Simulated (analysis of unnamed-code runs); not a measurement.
# Gap states of Re_S(2) in a monolayer of ReS₂

Re on an S site (Re_S(2)) in a single layer of ReS₂, cut from the P1̄ crystal, in a cell of 48 atoms before the defect (PBEsol). Dots mark filled levels, one electron each. The number in brackets tells inequivalent sites apart, in the order of the run's input.

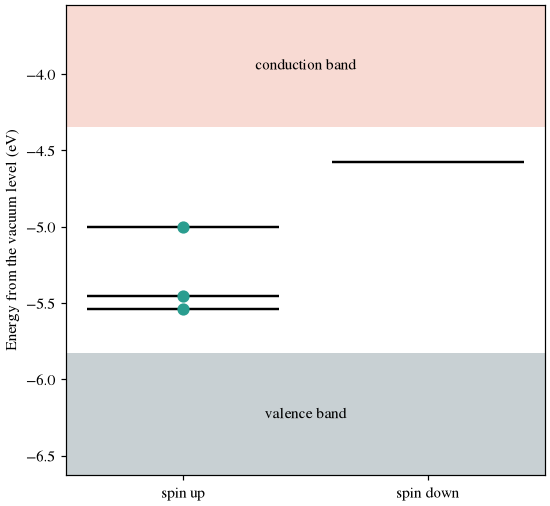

The host's gap runs from 5.83 to 4.35 eV below the vacuum, so it is 1.48 eV wide. Gaps by PBEsol fall short of measured ones as a rule, and spin–orbit coupling, left out here, shifts the band edges too. More than 0.15 eV from its edges the defect has three filled levels, 0.29 eV (spin up), 0.37 eV (spin up) and 0.83 eV (spin up) above the valence edge, and one empty one, 1.25 eV (spin down) above the valence edge. With a total moment of 3 μB the two spins have different levels. The neutral defect costs 4.86 eV under Re-rich and 7.72 eV under S-rich conditions. A state with 1 μB lies only 0.03 eV higher, so which of them is lowest can hang on the functional. One more level (one filled) lies closer to the band edges and is left out, since in such a cell it can't be told from the host's. The layer was cut from the bulk crystal; whether it can stand alone isn't tested. These are one-particle levels of the neutral defect at the zone centre; they show where charge could go, not at which Fermi level the charge changes.

Unless a measurement is named, the values are calculated.

Wall times in the study that this comes from, which may hold more runs than are used here (cutoff 420 eV), all on 4 threads of Arm Neoverse V2, shared host:

| run | level | formula | atoms | k-mesh | runs | wall time |
| --- | --- | --- | --- | --- | --- | --- |
| cell relaxation | PBEsol | ReS2 | 12 | 6×6×1 | 1 | 3.5 min |
| SCF | PBEsol | ReS2 | 48 | 1×1×1 | 1 | 11 s |
| relaxation of atoms | PBEsol | ReS2 | 48 | 1×1×1 | 1 | 46 s |
| SCF and bands | PBEsol | ReS2 | 12 | 2×2×1 | 1 | 66 s |
| relaxation of atoms | PBEsol, spin-polarised | Re17S31 | 48 | 1×1×1 | 2 | 2.8 to 7.4 min each |
| SCF | PBEsol, spin-polarised | Re17S31 | 48 | 1×1×1 | 2 | 2.2 to 3.9 min each |
